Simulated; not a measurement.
**AlMgH (singlet): correlated methods under varied settings at angle Mg2–Al1–H3 = 122.2°**

What do other methods and options give for AlMgH (singlet) at this geometry, and how long do they take?

The runs use an electronic-structure code, Gaussian basis; the settings change from run to run.

12 further runs of the same task are left out: 5 that didn't finish, 7 set aside as unsound or not needed.

## 1. The geometry

The geometry derives from a PBE0/def2-TZVP stationary point (not a proven minimum). One angle is set to the value named; bond lengths are kept.

3 atoms, charge 0, spin multiplicity 1.

Atoms are counted from 1 here; the program's logs count them from 0.

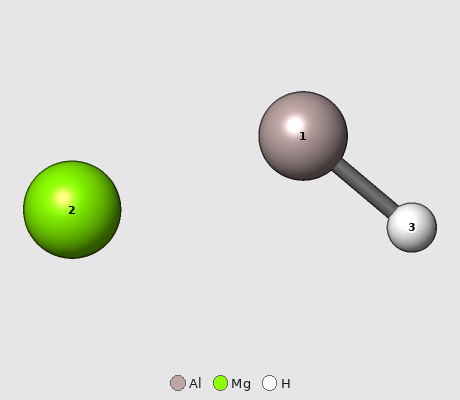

The structure; aluminium light grey, magnesium green, hydrogen white; atoms are numbered from 1 in the order of the file.

Geometry (Å):

```tsv
atom	x (Å)	y (Å)	z (Å)
Al1	0.0000	0.5884	1.1898
Mg2	0.0000	-0.7477	-1.3759
H3	0.0000	2.2799	1.3286
```

## 2. CCSD(T) on RHF/6-31G

File in.yaml:

```yaml
crystal:
  periodic: [false, false, false]
  atoms:
    - {symbol: Al, position_ang: [0.000000, 0.588401, 1.189800]}
    - {symbol: Mg, position_ang: [0.000000, -0.747747, -1.375921]}
    - {symbol: H, position_ang: [0.000000, 2.279927, 1.328598]}
basis:
  gaussian: {orbitals: 6-31G}
magnetization: {spin_polarized: false}
correlation: {method: ccsd_t, electrons: valence}
```

Run with:

```bash
$ dft run in.yaml --threads 1 --pin off --events-out ev --progress --plain --max-ram 2393MiB
```

Standard output, shortened:

```text
Functional definition: HF
  name "HF"
  cite "Fock, Z. Phys. 61, 126 (1930) doi:10.1007/BF01340294"
  parent pbe
[...]
302 factors; integrals over basis functions are off by at most 1.5e-4 eV
[...]
mean field -12027.68777627 eV, -442.0093731185 hartree, gradient 3.0e-6 eV, S^2 0.000000; 0 other end points of the search recorded, 0 dependent functions left out; unrestricted orbitals would lower it
[...]
6 core orbitals not correlated, not the lowest: weight in the atoms' cores, before any rotation towards them, 1.000 or more for the frozen orbitals, at most 0.000 for the correlated occupied ones
reference -12027.68777627 eV, -442.0093731185 hartree; 7, 7 occupied and 15, 15 virtual orbitals, 302 factors
second order -1.52558617 eV of doubles, -0.00000000 eV of singles
cycle   1  -1.98792727 eV  change   -4.6e-1 eV  update   9.7e-2
[...]
cycle  11  -2.32551496 eV  change    9.1e-6 eV  update   1.3e-5
perturbative correction -0.04375567 eV, -0.0016079912 hartree
Total energy: -12030.05704691 eV, -442.0964422083 hartree
```

Run time: 0.36 s. Hardware: 1 thread of Arm Neoverse V1, shared host.

From the report: correlation -2.3693 eV; T1 0.014; largest double amplitude 0.20.

## 3. CCSDT(Q) on RHF/6-31G

Changes to in.yaml since step 2:

```diff
@@ -9,2 +9,4 @@
 magnetization: {spin_polarized: false}
-correlation: {method: ccsd_t, electrons: valence}
+correlation: {method: ccsdt_q, electrons: outside_noble_gas}
+scf: {lower_state_search: full}
+output: {forces: true}
```

Same command.

Standard output, shortened:

```text
Functional definition: HF
  name "HF"
  cite "Fock, Z. Phys. 61, 126 (1930) doi:10.1007/BF01340294"
  parent pbe
[...]
545 factors; integrals over basis functions are off by at most 1.9e-7 eV
[...]
mean field -12027.68781058 eV, -442.0093743792 hartree, gradient 3.2e-6 eV, S^2 0.000000; 0 other end points of the search recorded, 0 dependent functions left out; unrestricted orbitals would lower it
[...]
10 core orbitals not correlated: weight in the atoms' cores, before any rotation towards them, 1.000 or more for the frozen orbitals, at most 0.000 for the correlated occupied ones
reference -12027.68781058 eV, -442.0093743792 hartree; 3, 3 occupied and 15, 15 virtual orbitals, 545 factors
second order -1.44385585 eV of doubles, -0.00000000 eV of singles
cycle   1  -1.91164891 eV  change   -4.7e-1 eV  update   9.9e-2
[...]
cycle  16  -2.30671867 eV  change    8.3e-9 eV  update   6.7e-7
perturbative correction -0.00374686 eV, -0.0001376947 hartree
[...]
Total energy: -12029.99827611 eV, -442.0942824215 hartree
Atom 0 at     0.000000     0.588401     1.189800 Å, force    -0.000000     0.052330     0.746166 eV/Å
Atom 1 at     0.000000    -0.747747    -1.375921 Å, force     0.000000    -0.160270    -0.557639 eV/Å
Atom 2 at     0.000000     2.279927     1.328598 Å, force     0.000000     0.107940    -0.188527 eV/Å
Dipole moment:    -0.000000    -0.178462    -0.022690 e Å
```

Wall time 1.7 s (1 thread of Arm Neoverse V1, shared host).

From the report: correlation -2.3105 eV; T1 0.022; largest double amplitude 0.21.

## 4. CASSCF(6,3)/def2-mTZVP

File in.yaml:

```yaml
crystal:
  periodic: [false, false, false]
  atoms:
    - {symbol: Al, position_ang: [0.000000, 0.588401, 1.189800]}
    - {symbol: Mg, position_ang: [0.000000, -0.747747, -1.375921]}
    - {symbol: H, position_ang: [0.000000, 2.279927, 1.328598]}
basis:
  gaussian: {orbitals: def2-mTZVP}
correlation: {active_space: {window: {electrons: 6, orbitals: 3}}}
output: {forces: true}
```

Same command.

Standard output, shortened:

```text
Functional definition: HF
  name "HF"
  cite "Fock, Z. Phys. 61, 126 (1930) doi:10.1007/BF01340294"
  parent pbe
[...]
375 factors; integrals over basis functions are off by at most 5.5e-4 eV
[...]
mean field -12028.68152415 eV, -442.0458926792 hartree, gradient 2.1e-6 eV, S^2 0.000000; 0 other end points of the search recorded, 0 dependent functions left out
reference -12028.68152415 eV, -442.0458926792 hartree; 13, 13 occupied and 26, 26 virtual orbitals, 375 factors
state -12028.68152415 eV, -442.0458926792 hartree
[...]
Total energy: -12028.68152415 eV, -442.0458926792 hartree
Atom 0 at     0.000000     0.588401     1.189800 Å, force    -0.000000     0.842937     1.046909 eV/Å
Atom 1 at     0.000000    -0.747747    -1.375921 Å, force    -0.000000    -0.242486    -0.762858 eV/Å
Atom 2 at     0.000000     2.279927     1.328598 Å, force     0.000000    -0.600451    -0.284051 eV/Å
Dipole moment:     0.000000    -0.208031    -0.059694 e Å
```

Run time: 0.42 s. Hardware: 1 thread of Arm Neoverse V1, shared host.

From the report: 1 determinant; active occupations 2.00, 2.00, 2.00. With so small a space the active step adds no correlation: the energy is the mean field's.

## 5. CCSDT(Q)/STO-3G

Changes to in.yaml since step 4:

```diff
@@ -7,4 +7,5 @@
 basis:
-  gaussian: {orbitals: def2-mTZVP}
-correlation: {active_space: {window: {electrons: 6, orbitals: 3}}}
-output: {forces: true}
+  gaussian: {orbitals: STO-3G}
+magnetization: {spin_polarized: true, initial_magnetization: 0}
+hamiltonian: {xc: {name: r2SCAN}, pseudopotentials: {relativity: scalar}}
+correlation: {method: ccsdt_q, electrons: outside_noble_gas}
```

Launched as before.

Standard output, shortened:

```text
Functional definition: r2SCAN
  name "r2SCAN"
  cite "Furness, Kaplan, Ning, Perdew & Sun, J. Phys. Chem. Lett. 11, 8208 (2020) doi:10.1021/acs.jpclett.0c02405"
  cite "Furness, Kaplan, Ning, Perdew & Sun, J. Phys. Chem. Lett. 11, 9248 (2020) doi:10.1021/acs.jpclett.0c03077"
  parent r2scan
[...]
298 factors; integrals over basis functions are off by at most 1.7e-7 eV
[...]
mean field -11917.91909871 eV, -437.9754486218 hartree, gradient 2.1e-7 eV, S^2 0.000000; 4 other end points of the search recorded, 0 dependent functions left out
10 core orbitals not correlated: weight in the atoms' cores, before any rotation towards them, 1.000 or more for the frozen orbitals, at most 0.000 for the correlated occupied ones
reference -11893.36499375 eV, -437.0731019079 hartree; 3, 3 occupied and 6, 6 virtual orbitals, 298 factors
second order -1.41295360 eV of doubles, -0.17806496 eV of singles
cycle   1  -2.04170066 eV  change   -4.5e-1 eV  update   8.4e-2
[...]
cycle  14  -2.43145482 eV  change   -5.6e-7 eV  update   2.5e-7
perturbative correction -0.00146753 eV, -0.0000539307 hartree
Total energy: -11895.79791609 eV, -437.1625101550 hartree
Relativity: scalar
```

Run time: 3.5 s. Hardware: 1 thread of Arm Neoverse V1, shared host.

From the report: ⟨S²⟩ of the determinant 0.000 (pure singlet: 0.00); correlation -2.4329 eV; T1 0.040; largest double amplitude 0.15. The orbitals are Kohn-Sham ones, so correlation energy and T1 don't compare with those on Hartree-Fock orbitals.

## 6. HF/6-31G

File in.yaml:

```yaml
crystal:
  periodic: [false, false, false]
  atoms:
    - {symbol: Al, position_ang: [0.000000, 0.588401, 1.189800]}
    - {symbol: Mg, position_ang: [0.000000, -0.747747, -1.375921]}
    - {symbol: H, position_ang: [0.000000, 2.279927, 1.328598]}
basis:
  gaussian: {orbitals: 6-31G}
magnetization: {spin_polarized: false}
hamiltonian: {xc: hf}
scf: {lower_state_search: light}
output: {orbitals: {seedname: orbitals}}
```

Launched as before.

Standard output:

```text
Functional definition: HF
  name "HF"
  cite "Fock, Z. Phys. 61, 126 (1930) doi:10.1007/BF01340294"
  parent pbe
  exchange = exact_x
  correlation = 0
302 factors; integrals over basis functions are off by at most 1.5e-4 eV
mean field evaluation 1: about -12027.3657 eV, gradient 5.8e0 eV
mean field evaluation 2: about -12027.3711 eV, gradient 5.8e0 eV
mean field evaluation 4: about -12027.6830 eV, gradient 5.2e-1 eV
mean field evaluation 8: about -12027.6878 eV, gradient 5.1e-4 eV
mean field -12027.68777627 eV, -442.0093731185 hartree, gradient 1.3e-5 eV, S^2 0.000000; 0 other end points of the search recorded, 0 dependent functions left out
reference -12027.68777627 eV, -442.0093731185 hartree; 13, 13 occupied and 15, 15 virtual orbitals, 302 factors
Total energy: -12027.68777627 eV, -442.0093731185 hartree
```

Wall time 0.18 s (1 thread of Arm Neoverse V1, shared host).

## 7. BCCD(T) on UHF/cc-pVDZ

File in.yaml:

```yaml
crystal:
  periodic: [false, false, false]
  atoms:
    - {symbol: Al, position_ang: [0.000000, 0.588401, 1.189800]}
    - {symbol: Mg, position_ang: [0.000000, -0.747747, -1.375921]}
    - {symbol: H, position_ang: [0.000000, 2.279927, 1.328598]}
basis:
  gaussian: {orbitals: cc-pVDZ}
magnetization: {spin_polarized: true, initial_magnetization: 0}
correlation: {method: bccd_t, electrons: outside_noble_gas}
```

Launched as before.

Standard output, shortened:

```text
Functional definition: HF
  name "HF"
  cite "Fock, Z. Phys. 61, 126 (1930) doi:10.1007/BF01340294"
  parent pbe
[...]
388 factors; integrals over basis functions are off by at most 9.7e-4 eV
[...]
mean field -12029.12392182 eV, -442.0621504939 hartree, gradient 1.9e-6 eV, S^2 0.744931; 15 other end points of the search recorded, 0 dependent functions left out
determinant -12029.12392182 eV, -442.0621504939 hartree, with singles and doubles -12031.82554250 eV, -442.1614332226 hartree
determinant -12028.14159867 eV, -442.0260507838 hartree, with singles and doubles -12030.65225529 eV, -442.1183157129 hartree
determinant -12027.59309523 eV, -442.0058936542 hartree, with singles and doubles -12030.39431466 eV, -442.1088365695 hartree
determinant -12025.99451975 eV, -441.9471470888 hartree, with singles and doubles -12028.40178685 eV, -442.0356125232 hartree
10 core orbitals not correlated: weight in the atoms' cores, before any rotation towards them, 1.000 or more for the frozen orbitals, at most 0.000 for the correlated occupied ones
reference -12029.12392182 eV, -442.0621504939 hartree; 3, 3 occupied and 28, 28 virtual orbitals, 388 factors
second order -1.76803711 eV of doubles, -0.00000000 eV of singles
cycle   1  -2.80542523 eV  change   -1.0e-1 eV  update   5.6e-2
[...]
cycle  17  -2.79121803 eV  change    2.2e-7 eV  update   5.2e-6
perturbative correction -0.10352799 eV, -0.0038045834 hartree
Total energy: -12032.01866784 eV, -442.1685304478 hartree
```

Wall time 3.9 s (1 thread of Arm Neoverse V1, shared host).

From the report: ⟨S²⟩ of the determinant 0.745 (pure singlet: 0.00); correlation -2.8947 eV; largest double amplitude 0.19. The determinant is far from a pure spin state, so its energy mixes those of several spin states (harmless only where they are near-degenerate, as at dissociation).

## 8. CCSDTQ/6-31G

File in.yaml:

```yaml
crystal:
  periodic: [false, false, false]
  atoms:
    - {symbol: Al, position_ang: [0.000000, 0.588401, 1.189800]}
    - {symbol: Mg, position_ang: [0.000000, -0.747747, -1.375921]}
    - {symbol: H, position_ang: [0.000000, 2.279927, 1.328598]}
basis:
  gaussian: {orbitals: 6-31G}
magnetization: {spin_polarized: false}
hamiltonian: {xc: {name: B3LYP}}
correlation: {method: ccsdtq, electrons: outside_noble_gas, diis_vectors: 2}
scf: {lower_state_search: full}
```

Same command.

Standard output, shortened:

```text
Functional definition: B3LYP
  name "B3LYP"
  cite "Stephens, Devlin, Chabalowski & Frisch, J. Phys. Chem. 98, 11623 (1994) doi:10.1021/j100096a001"
  cite "Becke, Phys. Rev. A 38, 3098 (1988) doi:10.1103/PhysRevA.38.3098"
  cite "Lee, Yang & Parr, Phys. Rev. B 37, 785 (1988) doi:10.1103/PhysRevB.37.785"
  cite "Vosko, Wilk & Nusair, Can. J. Phys. 58, 1200 (1980) doi:10.1139/p80-159"
[...]
545 factors; integrals over basis functions are off by at most 1.9e-7 eV
[...]
mean field -12056.10385388 eV, -443.0536447093 hartree, gradient 1.2e-6 eV, S^2 0.000000; 0 other end points of the search recorded, 0 dependent functions left out
10 core orbitals not correlated: weight in the atoms' cores, before any rotation towards them, 1.000 or more for the frozen orbitals, at most 0.000 for the correlated occupied ones
reference -12027.47308008 eV, -442.0014831790 hartree; 3, 3 occupied and 15, 15 virtual orbitals, 545 factors
second order -1.54463702 eV of doubles, -0.10338925 eV of singles
cycle   1  -2.08429568 eV  change   -4.4e-1 eV  update   9.6e-2
[...]
cycle  25  -2.44902708 eV  change    1.1e-7 eV  update   5.4e-7
Total energy: -12029.92210717 eV, -442.0914832643 hartree
```

Wall time 3.7 s (1 thread of Arm Neoverse V1, shared host).

From the report: correlation -2.4490 eV; T1 0.018; largest double amplitude 0.21. The orbitals are Kohn-Sham ones, so correlation energy and T1 don't compare with those on Hartree-Fock orbitals.

## 9. CCSDT(Q)/B on UHF/6-31G

File in.yaml:

```yaml
crystal:
  periodic: [false, false, false]
  atoms:
    - {symbol: Al, position_ang: [0.000000, 0.588401, 1.189800]}
    - {symbol: Mg, position_ang: [0.000000, -0.747747, -1.375921]}
    - {symbol: H, position_ang: [0.000000, 2.279927, 1.328598]}
basis:
  gaussian: {orbitals: 6-31G}
magnetization: {spin_polarized: true, initial_magnetization: 0}
correlation: {method: ccsdt_q_b, electrons: outside_noble_gas}
scf: {lower_state_search: off}
```

Launched as before.

Standard output, shortened:

```text
Functional definition: HF
  name "HF"
  cite "Fock, Z. Phys. 61, 126 (1930) doi:10.1007/BF01340294"
  parent pbe
[...]
545 factors; integrals over basis functions are off by at most 1.9e-7 eV
[...]
mean field -12027.68781058 eV, -442.0093743792 hartree, gradient 2.0e-6 eV, S^2 0.000000; 0 other end points of the search recorded, 0 dependent functions left out
10 core orbitals not correlated: weight in the atoms' cores, before any rotation towards them, 1.000 or more for the frozen orbitals, at most 0.000 for the correlated occupied ones
reference -12027.68781058 eV, -442.0093743792 hartree; 3, 3 occupied and 15, 15 virtual orbitals, 545 factors
second order -1.44385583 eV of doubles, -0.00000000 eV of singles
cycle   1  -1.91164892 eV  change   -4.7e-1 eV  update   9.9e-2
[...]
cycle  16  -2.30671946 eV  change   -2.4e-7 eV  update   6.9e-7
perturbative correction -0.00371670 eV, -0.0001365864 hartree
Total energy: -12029.99824674 eV, -442.0942813421 hartree
Checks for a lower state left out: stability, starts, cluster_reference, orbital_swaps, neighbouring_geometries, increment
```

Wall time 1.5 s (1 thread of Arm Neoverse V1, shared host).

From the report: ⟨S²⟩ of the determinant 0.000 (pure singlet: 0.00); correlation -2.3104 eV; T1 0.022; largest double amplitude 0.21.

## 10. BCCD(T) on UHF/6-31++G**

Changes to in.yaml since step 9:

```diff
@@ -7,5 +7,5 @@
 basis:
-  gaussian: {orbitals: 6-31G}
+  gaussian: {orbitals: "6-31++G**"}
 magnetization: {spin_polarized: true, initial_magnetization: 0}
-correlation: {method: ccsdt_q_b, electrons: outside_noble_gas}
-scf: {lower_state_search: off}
+correlation: {method: bccd_t, electrons: outside_noble_gas}
+output: {forces: true}
```

Launched as before.

Standard output, shortened:

```text
Functional definition: HF
  name "HF"
  cite "Fock, Z. Phys. 61, 126 (1930) doi:10.1007/BF01340294"
  parent pbe
[...]
414 factors; integrals over basis functions are off by at most 1.8e-3 eV
[...]
mean field -12028.40422844 eV, -442.0357022499 hartree, gradient 1.8e-6 eV, S^2 0.740517; 14 other end points of the search recorded, 0 dependent functions left out
determinant -12028.40422844 eV, -442.0357022499 hartree, with singles and doubles -12030.99232437 eV, -442.1308130211 hartree
determinant -12027.39535060 eV, -441.9986266732 hartree, with singles and doubles -12029.79561325 eV, -442.0868346987 hartree
determinant -12026.88266173 eV, -441.9797857046 hartree, with singles and doubles -12029.59068675 eV, -442.0793037887 hartree
10 core orbitals not correlated: weight in the atoms' cores, before any rotation towards them, 1.000 or more for the frozen orbitals, at most 0.000 for the correlated occupied ones
reference -12028.40422844 eV, -442.0357022499 hartree; 3, 3 occupied and 39, 39 virtual orbitals, 414 factors
second order -1.70545987 eV of doubles, -0.00000000 eV of singles
cycle   1  -2.68091490 eV  change   -1.5e-1 eV  update   6.2e-2
[...]
cycle  22  -2.67992800 eV  change   -4.0e-7 eV  update   2.3e-7
perturbative correction -0.09936814 eV, -0.0036517119 hartree
[...]
Total energy: -12031.18352458 eV, -442.1378394993 hartree
Atom 0 at     0.000000     0.588401     1.189800 Å, force     0.000000     0.615663     0.644823 eV/Å
Atom 1 at     0.000000    -0.747747    -1.375921 Å, force     0.000000    -0.062334    -0.387711 eV/Å
Atom 2 at     0.000000     2.279927     1.328598 Å, force    -0.000000    -0.553329    -0.257112 eV/Å
Dipole moment:     0.000000    -0.261901    -0.032826 e Å
```

Run time: 8 s. Hardware: 1 thread of Arm Neoverse V1, shared host.

From the report: ⟨S²⟩ of the determinant 0.741 (pure singlet: 0.00); correlation -2.7793 eV; largest double amplitude 0.14. The determinant is far from a pure spin state, so its energy mixes those of several spin states (harmless only where they are near-degenerate, as at dissociation).

## 11. All runs side by side

Where basis and cores are those of an earlier FCI/6-31G run (-12030.0000 eV), and the state is the same kind, the miss against it is given.

```tsv
level	correlated	functions	energy (eV)	from FCI (meV)	time
CCSD(T) on RHF/6-31G	valence	28	-12030.0570		0.36 s
CCSDT(Q) on RHF/6-31G	outside noble gas	28	-12029.9983	1.8	1.7 s
CASSCF(6,3)/def2-mTZVP		39	-12028.6815		0.42 s
CCSDT(Q)/STO-3G (on r2SCAN orbitals, relativity set)	outside noble gas	19	-11895.7979		3.5 s
HF/6-31G		28	-12027.6878	2312.2	0.18 s
BCCD(T) on UHF/cc-pVDZ	outside noble gas	41	-12032.0187		3.9 s
CCSDTQ/6-31G (on B3LYP orbitals)	outside noble gas	28	-12029.9221	77.9	3.7 s
CCSDT(Q)/B on UHF/6-31G	outside noble gas	28	-12029.9982	1.8	1.5 s
BCCD(T) on UHF/6-31++G**	outside noble gas	52	-12031.1835		8 s
```

## 12. Results

| quantity | value |
| --- | --- |
| runs | 9 |
| quickest | HF/6-31G, 0.18 s |
| slowest | BCCD(T) on UHF/6-31++G**, 8 s |

**Reading.** Total energies in different bases, with other cores or another treatment of relativity can't be set against each other. BCCD(T) on UHF/6-31++G** took 45 times as long as HF/6-31G; the jobs differ in more than the method. Among the correlated runs with a miss given, it spans +2 to +78 meV. Hartree-Fock, CASSCF and CASCI lack dynamic correlation by design. Cores frozen from Kohn-Sham orbitals shift the total energy.
